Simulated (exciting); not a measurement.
# Core excitons at the Se K edge of MgSe, part 2 of 2

How far do the exchange and direct terms reshape the Se K edge of MgSe?

exciting sodium; X-ray absorption, core-level Bethe-Salpeter equation, exchange and statically screened direct term, Tamm-Dancoff, all-electron LAPW+lo PBE.

So far. Step 3 (A richer basis for the empty states): Against the first ground state the total energy moves by -4 meV an atom and the gap by 0.00 eV.

The database entry behind the starting cell differs from later determinations by our own check (0.1 to 0.3 % short, probably kX units), so it need not match the best structure at ambient conditions.

## (4) Screening, kernels and BSE for Se atom 1

The absorber has 6 Mg at 2.73 Å (octahedral, site symmetry m-3m).

input.xml reads:

```
<input>
  <title>MgSe</title>
  <structure speciespath="." autormt="false" epslat="1.0e-5">
    <crystal>
      <basevect>0.0000000000 5.1504485517 5.1504485517</basevect>
      <basevect>5.1504485517 0.0000000000 5.1504485517</basevect>
      <basevect>5.1504485517 5.1504485517 0.0000000000</basevect>
    </crystal>
    <species speciesfile="Se.xml" rmt="2.300">
      <atom coord="0.5000000000 0.5000000000 0.5000000000"/>
    </species>
    <species speciesfile="Mg.xml" rmt="2.300">
      <atom coord="0.0000000000 0.0000000000 0.0000000000"/>
    </species>
  </structure>
  <groundstate do="skip" xctype="GGA_PBE" ngridk="4 4 4" rgkmax="7" gmaxvr="14" nempty="8" swidth="0.001" maxscl="100" epsengy="1e-5"/>
  <xs xstype="BSE" ngridk="5 5 5" ngridq="5 5 5" vkloff="0.097 0.273 0.493" rgkmax="7" nempty="21" gqmax="3" lmaxapwwf="5" lmaxemat="2" broad="0.04300" tevout="true">
    <energywindow intv="458.769 460.386" points="439"/>
    <screening screentype="full" nempty="38"/>
    <BSE xas="true" xasspecies="1" xasatom="1" xasedge="K" bsetype="singlet" nstlxas="1 17"/>
    <qpointset>
      <qpoint>0 0 0</qpoint>
    </qpointset>
    <plan>
      <doonly task="xsgeneigvec"/>
      <doonly task="writepmatxs"/>
      <doonly task="scrgeneigvec"/>
      <doonly task="scrwritepmat"/>
      <doonly task="screen"/>
      <doonly task="scrcoulint"/>
      <doonly task="exccoulint"/>
    </plan>
  </xs>
</input>
```

input.xml for the last start (plan only) reads:

```
  <plan>
    <doonly task="bse"/>
  </plan>
```

Launch:

```
$ OMP_NUM_THREADS=1 mpirun -n 2 exciting
$ OMP_NUM_THREADS=2 exciting
```

Numbers of over 12 decimals in the logs are rounded to 6 here.

Output:

```text
| EXCITING SODIUM started for task xsgeneigvec ( 301)                          =
One-shot GS runs for BSE calculations
One-shot GS runs for k+qmt/2 grids
Info(xsgeneigvec): Generating eigenvectors for Q-point      1
Info(xsgeneigvec): Generation of eigenvectors finished
| EXCITING SODIUM started for task writepmatxs ( 320)                          =
Info(writepmatxs): Momentum matrix elements finished
| EXCITING SODIUM started for task scrgeneigvec ( 401)                         =
One-shot GS runs for BSE calculations
One-shot GS runs for k+qmt/2 grids
Info(xsgeneigvec): Generating eigenvectors for Q-point      1
Using screening GS parameters.
Info(xsgeneigvec): Generation of eigenvectors finished
| EXCITING SODIUM started for task scrwritepmat ( 420)                         =
Info(writepmatxs): Momentum matrix elements finished
Info(scrwritepmat): Momentum matrix elements for screening finished
| EXCITING SODIUM started for task screen ( 430)                               =
Info(screenlauncher): Calculating screening for unshifted q-grid.
Info(screenlauncher): Number of q points:      10
Info(screenlauncher): lowest (partially)  unoccupied state:     14
Info(screenlauncher): highest (partially) occupied state  :     13
Info(screenlauncher): number of occupied states considered:   13
Info(screenlauncher): number of unoccupied states considered:   39
Info(screenlauncher): Starting loop over q-points
Info(screenlauncher): Screening for unshifted q-grid finished
Info(screenlauncher): Screening finished
| EXCITING SODIUM started for task scrcoulint ( 440)                           =
Info(scrcoulintlauncher): Setting up screened Coulomb interaction matrix W.
Info(scrcoulintlauncher): Using momentum transfer vectors from list :   1 to  1
Info(scrcoulintlauncher): Calculating screened Coulomb interaction matrix W
Info(scrcoulintlauncher): Momentum transfer list index: iqmt=  1
Info(scrcoulintlauncher): Momentum transfer: vqmtl=   0.000   0.000   0.000
Info(scrcoulintlauncher): Calculating RR block of W
Info(scrcoulint): Inspecting occupations...
Info(setranges_modxs): Number of non-reduced k-points:      125
Info(setranges_modxs): Number of states considered:       35
Info(setranges_modxs): Number of (partially) occupied states:       18
Info(setranges_modxs): Highest (partially) occupied states:       13
Info(setranges_modxs): Number of (partially) unoccupied states:       22
Info(setranges_modxs): Lowest (partially) unoccupied states:       14
Info(scrcoulint): Selecting transitions...
Info(select_transitions): Inspecting transitions in the  band interval:
  lowest occupied state:   1
  highest occupied state:   2
  lowest unoccupied state:  14
  highest unoccupied state:  30
  Opening gap with a scissor of:      0.000/H      0.000/eV
Info(select_transitions): Number of participating transitions:    4250
Info(scrcoulint): Size of file SCCLI will be about     0.135653 GB
Info(scrcoulint): Using q-grid
Info(scrcoulint): Number of reduced q-points:     10
Info(scrcoulint): Number of non-reduced q-points:    125
Info(scrcoulint): Calculating W(G1,G2,qr) fourier coefficients
Info(scrcoulint): Calculating W matrix elements
Info(scrcoulintlauncher): Screened coulomb interaction finished for iqmt=   1
| EXCITING SODIUM started for task exccoulint ( 441)                           =
Info(exccoulintlauncher): Setting up exchange interaction matrix V.
Info(exccoulintlauncher): Using momentum transfer vectors from list :   1 to  1
Info(exccoulintlauncher):Calculating exchange interaction matrix V
Info(exccoulintlauncher): Momentum transfer list index: iqmt=  1
Info(exccoulintlauncher): Momentum transfer: vqmtl=   0.000   0.000   0.000
Info(exccoulintlauncher): Calculating RR block of V
Info(exccoulint): Inspecting occupations...
Info(setranges_modxs): Number of non-reduced k-points:      125
Info(setranges_modxs): Number of states considered:       35
Info(setranges_modxs): Number of (partially) occupied states:       18
Info(setranges_modxs): Highest (partially) occupied states:       13
Info(setranges_modxs): Number of (partially) unoccupied states:       22
Info(setranges_modxs): Lowest (partially) unoccupied states:       14
Info(exccoulint): Selecting transitions...
Info(select_transitions): Inspecting transitions in the  band interval:
  lowest occupied state:   1
  highest occupied state:   2
  lowest unoccupied state:  14
  highest unoccupied state:  30
  Opening gap with a scissor of:      0.000/H      0.000/eV
Info(select_transitions): Number of participating transitions:    4250
Info(exccoulint): Size of file EXCLI will be about     0.135653 GB
Info(exccoulint): Generating plane wave matrix elements for momentum transfer iqmt=   1
  Timing (in seconds)	   :     652.574
Info(exccoulint): Generating V matrix elements
Info(exccoulint): Zeroing Coulomb potential at G+qmt index:  1
Info(exccoulintlauncher): Exchange interaction finished for iqmt=   1
| EXCITING SODIUM started for task bse ( 445)                                  =
Info(bselauncher): Init time:    0.538461
Info(bselauncher): Setting up and diagonalizing BSE Hamiltonian.
Info(bselauncher): Using momentum transfer vectors from list :   1 to  1
Info(bselauncher): Distributing qmt-points over   1 processes.
Info(bselauncher): BSE type: singlet
Info(bselauncher): Momentum transfer list index: iqmt=  1
Info(bselauncher): Momentum transfer: vqmtl=   0.000   0.000   0.000
Info(bse): Inspecting occupations...
Info(setranges_modxs): Number of non-reduced k-points:      125
Info(setranges_modxs): Number of states considered:       35
Info(setranges_modxs): Number of (partially) occupied states:       18
Info(setranges_modxs): Highest (partially) occupied states:       13
Info(setranges_modxs): Number of (partially) unoccupied states:       22
Info(setranges_modxs): Lowest (partially) unoccupied states:       14
Info(select_transitions): Inspecting transitions in the  band interval:
  lowest occupied state:   1
  highest occupied state:   2
  lowest unoccupied state:  14
  highest unoccupied state:  30
  Opening gap with a scissor of:      0.000/H      0.000/eV
Info(select_transitions): Number of participating transitions:    4250
Info(bse): Selecting transitions...
Info(bse):bsegap (eV): 12495.892796
Info(bse): Assembling BSE matrix
  RR/RA blocks of global BSE-Hamiltonian:
  Size of the Hamiltonian:    4250
  Number of k-points:     125
  Distributing matrix to   1 processes
  Local matrix shape   4250 x  4250
Info(bse): max local RAM needed for BSE matrices ~     0.269152 GB
Info(setup_bse_block): Setting up RR part of hamiltonian
Info(setup_bse_block): Singlet spin state
Info(bse): Diagonalizing RR Hamiltonian (TDA)
Info(bse): Invoking Lapack routine ZHEEVR
      4250 eigen solutions found in the interval:
         i1=       1 i2=    4250
Info(bse): Writing excition energies and oscillator strengths to text file.
Info(makespectrum_dist): Making spectrum using formula for coupling with time reversed AR basis.
Info(makespectrum_dist): Using formalism for vanishing momentum transfer.
Info(writederived): Writing quantities derived from the macroscopic dielectric function.
Info(bselauncher): Spectrum finished for iqmt=  1
Info(bselauncher): All done for BSE type singlet
```

Elapsed: 21 min, on 2 MPI ranks of Arm Neoverse V2, shared host.

Wall time by task: xsgeneigvec 3.5 s, writepmatxs 11 s, scrgeneigvec 3.3 s, scrwritepmat 1.8 s, screen 98 s, scrcoulint 7 min, exccoulint 11 min, bse 56 s.

The Se K spectrum of Se atom 1 (energy from the Kohn–Sham onset, core level to the lowest empty state found on the meshes used, 12495.75 eV; the ground-state mesh sets it, and the shifted mesh has its lowest transition 0.14 eV above it; Im ε scaled to the maximum of the singlet run; cut below the end of the band set):

```csv
E (eV),Im ε
-8.0,0.03
-7.0,0.03
-6.0,0.04
-5.0,0.04
-4.0,0.06
-3.0,0.08
-2.0,0.11
-1.0,0.16
0.0,0.29
1.0,0.53
2.0,0.79
3.0,0.89
4.0,0.98
5.0,1.00
6.0,0.93
7.0,0.77
8.0,0.66
9.0,0.60
10.0,0.50
11.0,0.42
12.0,0.38
13.0,0.40
14.0,0.44
15.0,0.50
16.0,0.50
17.0,0.47
18.0,0.40
19.0,0.33
```

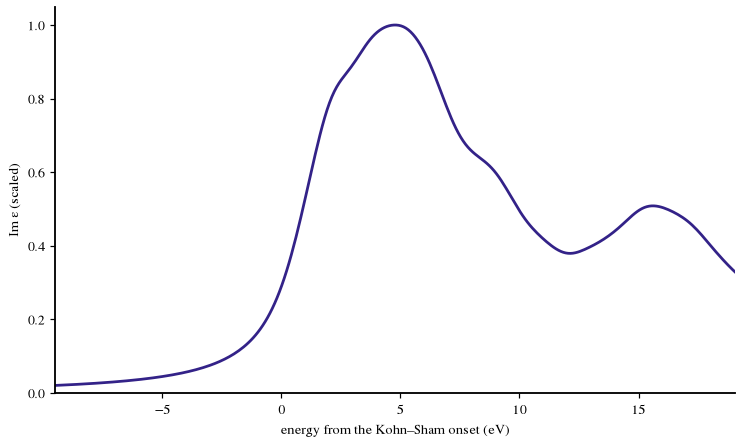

The Se K edge of Se atom 1.

Maxima (height): 4.7 eV (1.00) and 15.6 eV (0.51).

The Hamiltonian has 4250 rows. The lowest groups of eigenvalues and the brightest ones, on the scale above (the program counts from the shifted mesh's onset, 0.14 eV higher). Core spinors bring spin-forbidden partners, so dark means forbidden by spin or by symmetry, and the shifted mesh splits states that symmetry would keep together:

```csv
energy (eV),states within 10 meV,relative strength
-0.215,2,0.016
0.048,2,0.032
0.146,2,0.040
0.322,2,0.16
0.338,2,0.06
0.481,2,0.044
1.979,4,0.80
2.093,4,1.00
2.224,4,0.70
4.250,4,0.67
5.070,4,0.57
5.362,4,0.58
6.003,4,0.65
```

## (5) Independent particles

Edit input.xml of step 4 so:

```diff
@@ -19,3 +19,3 @@
     <screening screentype="full" nempty="38"/>
-    <BSE xas="true" xasspecies="1" xasatom="1" xasedge="K" bsetype="singlet" nstlxas="1 17"/>
+    <BSE xas="true" xasspecies="1" xasatom="1" xasedge="K" bsetype="IP" nstlxas="1 17"/>
     <qpointset>
@@ -24,9 +24,3 @@
     <plan>
-      <doonly task="xsgeneigvec"/>
-      <doonly task="writepmatxs"/>
-      <doonly task="scrgeneigvec"/>
-      <doonly task="scrwritepmat"/>
-      <doonly task="screen"/>
-      <doonly task="scrcoulint"/>
-      <doonly task="exccoulint"/>
+      <doonly task="bse"/>
     </plan>
```

Launch:

```
$ OMP_NUM_THREADS=2 exciting
```

Output:

```text
| EXCITING SODIUM started for task bse ( 445)                                  =
Info(bselauncher): Init time:    0.537853
Info(bselauncher): Setting up and diagonalizing BSE Hamiltonian.
Info(bselauncher): Using momentum transfer vectors from list :   1 to  1
Info(bselauncher): Distributing qmt-points over   1 processes.
Info(bselauncher): BSE type: IP
Info(bselauncher): Momentum transfer list index: iqmt=  1
Info(bselauncher): Momentum transfer: vqmtl=   0.000   0.000   0.000
Info(bse): Inspecting occupations...
Info(setranges_modxs): Number of non-reduced k-points:      125
[...]
highest unoccupied state:  30
  Opening gap with a scissor of:      0.000/H      0.000/eV
Info(select_transitions): Number of participating transitions:    4250
Info(bse): Selecting transitions...
Info(bse):bsegap (eV): 12495.892796
Info(bse): IP requested, nothing much to do
Info(bse): Writing excition energies and oscillator strengths to text file.
Info(makespectrum_dist): Making spectrum using formula for coupling with time reversed AR basis.
Info(makespectrum_dist): Using formalism for vanishing momentum transfer.
Info(writederived): Writing quantities derived from the macroscopic dielectric function.
Info(bselauncher): Spectrum finished for iqmt=  1
Info(bselauncher): All done for BSE type IP
```

The job ended after 1.5 s (2 threads).

Maxima (height): 7.1 eV (0.83) and 17.7 eV (0.65). Against the singlet run the r.m.s. difference is 41 %. Moving the earlier curve by +2.6 eV leaves 20 %. The highest maximum lies at 7.1 eV (0.83), against 4.7 eV (1.00).

## (6) Exchange alone

Edit input.xml of step 5 so:

```diff
@@ -19,3 +19,3 @@
     <screening screentype="full" nempty="38"/>
-    <BSE xas="true" xasspecies="1" xasatom="1" xasedge="K" bsetype="IP" nstlxas="1 17"/>
+    <BSE xas="true" xasspecies="1" xasatom="1" xasedge="K" bsetype="RPA" nstlxas="1 17"/>
     <qpointset>
```

Launch:

```
$ OMP_NUM_THREADS=2 exciting
```

Output:

```text
| EXCITING SODIUM started for task bse ( 445)                                  =
Info(bselauncher): Init time:    0.536994
Info(bselauncher): Setting up and diagonalizing BSE Hamiltonian.
Info(bselauncher): Using momentum transfer vectors from list :   1 to  1
Info(bselauncher): Distributing qmt-points over   1 processes.
Info(bselauncher): BSE type: RPA
Info(bselauncher): Momentum transfer list index: iqmt=  1
Info(bselauncher): Momentum transfer: vqmtl=   0.000   0.000   0.000
Info(bse): Inspecting occupations...
Info(setranges_modxs): Number of non-reduced k-points:      125
[...]
Info(setup_bse_block): Setting up RR part of hamiltonian
Info(setup_bse_block): Using RPA approximation
Info(bse): Diagonalizing RR Hamiltonian (TDA)
Info(bse): Invoking Lapack routine ZHEEVR
      4250 eigen solutions found in the interval:
         i1=       1 i2=    4250
Info(bse): Writing excition energies and oscillator strengths to text file.
Info(makespectrum_dist): Making spectrum using formula for coupling with time reversed AR basis.
Info(makespectrum_dist): Using formalism for vanishing momentum transfer.
Info(writederived): Writing quantities derived from the macroscopic dielectric function.
Info(bselauncher): Spectrum finished for iqmt=  1
Info(bselauncher): All done for BSE type RPA
```

Elapsed: 56 s, on 2 threads.

Maxima (height): 7.1 eV (0.83) and 17.7 eV (0.65). The spectrum is that of the independent-particle run within 1 %.

## (7) Another input

In this try the input is made faulty on purpose, to show what that does.

Edit input.xml of step 6 so:

```diff
@@ -16,6 +16,6 @@
   <groundstate do="skip" xctype="GGA_PBE" ngridk="4 4 4" rgkmax="7" gmaxvr="14" nempty="8" swidth="0.001" maxscl="100" epsengy="1e-5"/>
-  <xs xstype="BSE" ngridk="5 5 5" ngridq="5 5 5" vkloff="0.097 0.273 0.493" rgkmax="7" nempty="21" gqmax="3" lmaxapwwf="5" lmaxemat="2" broad="0.04300" tevout="true">
+  <xs xstype="BSE" ngridk="3 3 3" ngridq="3 3 3" vkloff="0 0 0" rgkmax="7" nempty="21" gqmax="3" lmaxapwwf="5" lmaxemat="2" broad="0.04300" tevout="true">
     <energywindow intv="458.769 460.386" points="439"/>
     <screening screentype="full" nempty="38"/>
-    <BSE xas="true" xasspecies="1" xasatom="1" xasedge="K" bsetype="RPA" nstlxas="1 17"/>
+    <BSE xas="true" xasspecies="1" xasatom="1" xasedge="K" bsetype="singlet" nstlxas="1 17"/>
     <qpointset>
@@ -24,3 +24,9 @@
     <plan>
-      <doonly task="bse"/>
+      <doonly task="xsgeneigvec"/>
+      <doonly task="writepmatxs"/>
+      <doonly task="scrgeneigvec"/>
+      <doonly task="scrwritepmat"/>
+      <doonly task="screen"/>
+      <doonly task="scrcoulint"/>
+      <doonly task="exccoulint"/>
     </plan>
```

input.xml for the last start (plan only) reads:

```
  <plan>
    <doonly task="bse"/>
  </plan>
```

Launch:

```
$ OMP_NUM_THREADS=1 mpirun -n 2 exciting
$ OMP_NUM_THREADS=2 exciting
```

Output:

```text
| EXCITING SODIUM started for task xsgeneigvec ( 301)                          =
One-shot GS runs for BSE calculations
One-shot GS runs for k+qmt/2 grids
Info(xsgeneigvec): Generating eigenvectors for Q-point      1
Info(xsgeneigvec): Generation of eigenvectors finished
| EXCITING SODIUM started for task writepmatxs ( 320)                          =
Info(writepmatxs): Momentum matrix elements finished
| EXCITING SODIUM started for task scrgeneigvec ( 401)                         =
One-shot GS runs for BSE calculations
One-shot GS runs for k+qmt/2 grids
[...]
Info(setup_bse_block): Setting up RR part of hamiltonian
Info(setup_bse_block): Singlet spin state
Info(bse): Diagonalizing RR Hamiltonian (TDA)
Info(bse): Invoking Lapack routine ZHEEVR
       918 eigen solutions found in the interval:
         i1=       1 i2=     918
Info(bse): Writing excition energies and oscillator strengths to text file.
Info(makespectrum_dist): Making spectrum using formula for coupling with time reversed AR basis.
Info(makespectrum_dist): Using formalism for vanishing momentum transfer.
Info(writederived): Writing quantities derived from the macroscopic dielectric function.
Info(bselauncher): Spectrum finished for iqmt=  1
Info(bselauncher): All done for BSE type singlet
```

It took 3.2 min on 2 MPI ranks.

The input has a fault: a coarse mesh through the zone centre samples only symmetric points. In all it changes the k mesh from 5×5×5 to 3×3×3 and mesh offset from shifted to 0 0 0. Against the singlet run the r.m.s. difference is 41 %. The highest maximum lies at 4.7 eV (1.66), against 4.7 eV (1.00). The first bright state moves from 0.32 to 4.48 eV. The lowest bare transition of this run lies at 0.81 eV, against 0.14. A coarse mesh samples few band energies, and it inflates the long-range part of the attraction. Symmetric points repeat the same band energies.

```csv
E (eV),first run,this run
-8.0,0.03,0.02
-7.0,0.03,0.03
-6.0,0.04,0.03
-5.0,0.04,0.04
-4.0,0.06,0.04
-3.0,0.08,0.06
-2.0,0.11,0.08
-1.0,0.16,0.11
0.0,0.29,0.17
1.0,0.53,0.27
2.0,0.79,0.38
3.0,0.89,0.61
4.0,0.98,1.25
5.0,1.00,1.61
6.0,0.93,1.21
7.0,0.77,0.78
8.0,0.66,0.54
9.0,0.60,0.39
10.0,0.50,0.26
11.0,0.42,0.24
12.0,0.38,0.31
13.0,0.40,0.38
14.0,0.44,0.52
15.0,0.50,0.84
16.0,0.50,0.89
17.0,0.47,0.56
18.0,0.40,0.29
19.0,0.33,0.17
```

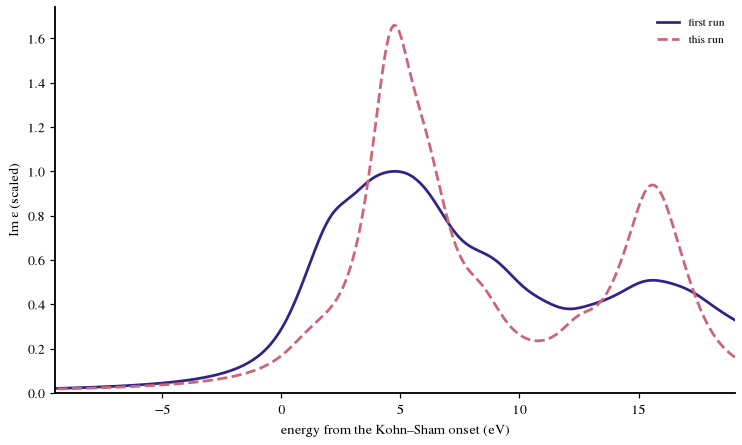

This run beside the first singlet run.

## (8) The levels of theory side by side

```csv
level,curve passes 0.15 (eV),highest maximum (eV),its height
IP,0.7,7.1,0.83
RPA,0.7,7.1,0.83
singlet,-1.1,4.7,1.00
```

```csv
E (eV),IP,RPA,singlet
-8.0,0.02,0.02,0.03
-7.0,0.02,0.02,0.03
-6.0,0.02,0.02,0.04
-5.0,0.03,0.03,0.04
-4.0,0.03,0.03,0.06
-3.0,0.04,0.04,0.08
-2.0,0.05,0.05,0.11
-1.0,0.07,0.07,0.16
0.0,0.11,0.11,0.29
1.0,0.18,0.18,0.53
2.0,0.29,0.29,0.79
3.0,0.41,0.41,0.89
4.0,0.50,0.50,0.98
5.0,0.61,0.61,1.00
6.0,0.74,0.74,0.93
7.0,0.82,0.82,0.77
8.0,0.78,0.78,0.66
9.0,0.75,0.75,0.60
10.0,0.71,0.71,0.50
11.0,0.59,0.59,0.42
12.0,0.49,0.49,0.38
13.0,0.44,0.44,0.40
14.0,0.45,0.45,0.44
15.0,0.51,0.51,0.50
16.0,0.58,0.58,0.50
17.0,0.63,0.63,0.47
18.0,0.64,0.64,0.40
19.0,0.56,0.56,0.33
```

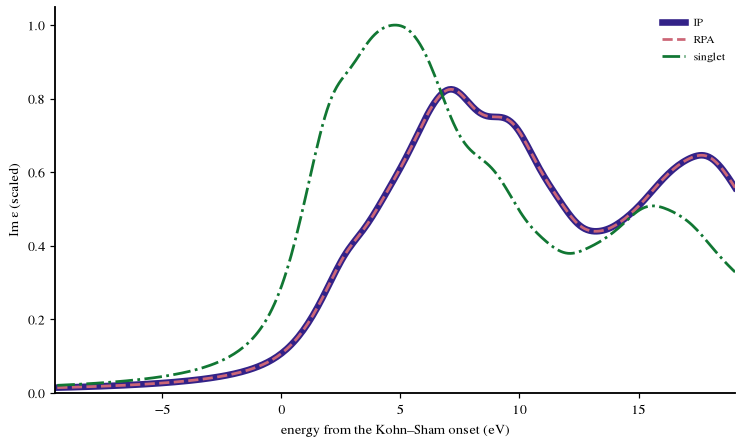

The spectrum at each level.

## (9) Summary of results

| Item | Value |
| --- | --- |
| absorber and edge | Se K, atom 1 |
| surroundings | 6 Mg at 2.73 Å (octahedral, site symmetry m-3m) |
| first bright state | 0.32 eV from the Kohn–Sham onset, on this mesh |
| highest maximum | 4.7 eV |
| cost of the BSE run | 21 min on 2 MPI ranks of Arm Neoverse V2, shared host; the last task ran on as many threads |

**Reading.** Is a core exciton bound? Undecided on this mesh: the first bright state (over 5 % of the brightest) lies at 0.32 eV from the Kohn–Sham onset and at 0.18 eV from the lowest bare transition of its own mesh; weaker or dark states reach down to -0.22 eV. Exchange alone changes the independent-particle spectrum by 0.0 % r.m.s. Binding energies aren't converged on 125 k points. Exchange and the short-range direct term aren't converged in the kernel cutoff. The zero comes from the unshifted 4×4×4 ground-state mesh; it is exact only where the band minimum lies on that mesh. The Kohn–Sham onset, 12496 eV, is no photon energy (tabulated edge of the element: 12658 eV): the scale needs a rigid shift. No quasiparticle correction widens the gap or stretches the bands. Vibrations and energy-dependent lifetimes are left out. The structure is a published determination, not relaxed.

[Banner, clock and machine lines of the logs are left out without a mark of their own.]

[Logs are printed without paths, hosts, clocks, repeated set-up lines and the standing remarks that a program may print on its own settings, such as how far it seeks lower states.]

[Hosts, paths, dates, database ids (printed as entryN), source tags and the programs' standing remarks are cut or masked in the printed files.]
